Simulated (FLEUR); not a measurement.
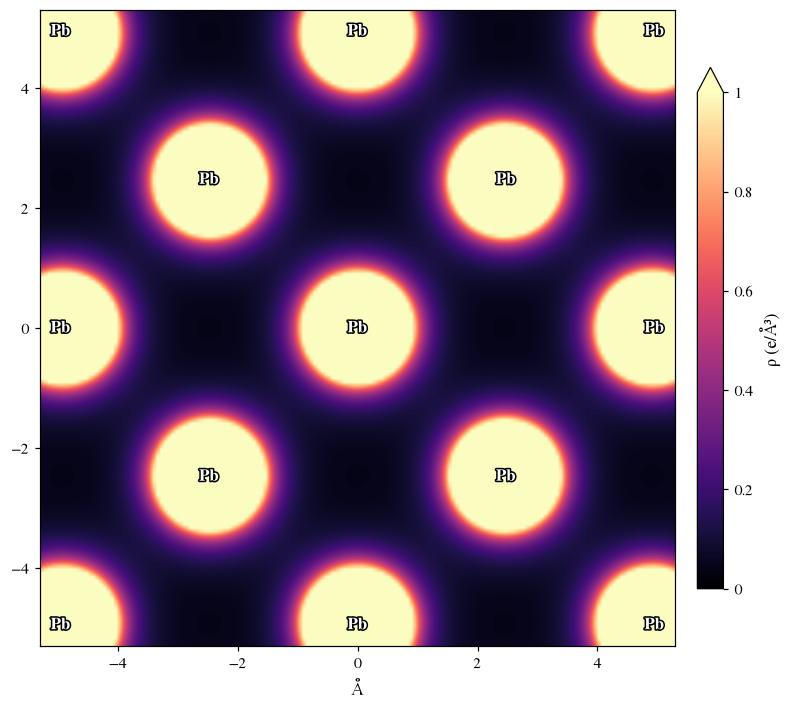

Figure 1: Pb. Total electron density on the (001) plane of the conventional cell.

Space group Fm-3m.

These are results of FLEUR, FLEUR Kohn-Sham DFT of a periodic cell, PBE, spin-orbit coupling, all-electron, not measurements.

Describe what can be read from this map.

Answer. The plane passes through Pb nuclei. Pb–Pb (3.50 Å): ρ at the midpoint is about 0.12 e/Å³. Between the atoms the lowest density in this plane is 0.05 e/Å³.

The PBE band structure with spin-orbit coupling behind this took 7.1 min of wall time on one thread of Intel Xeon Platinum 8488C (Sapphire Rapids). The host was shared with other jobs.
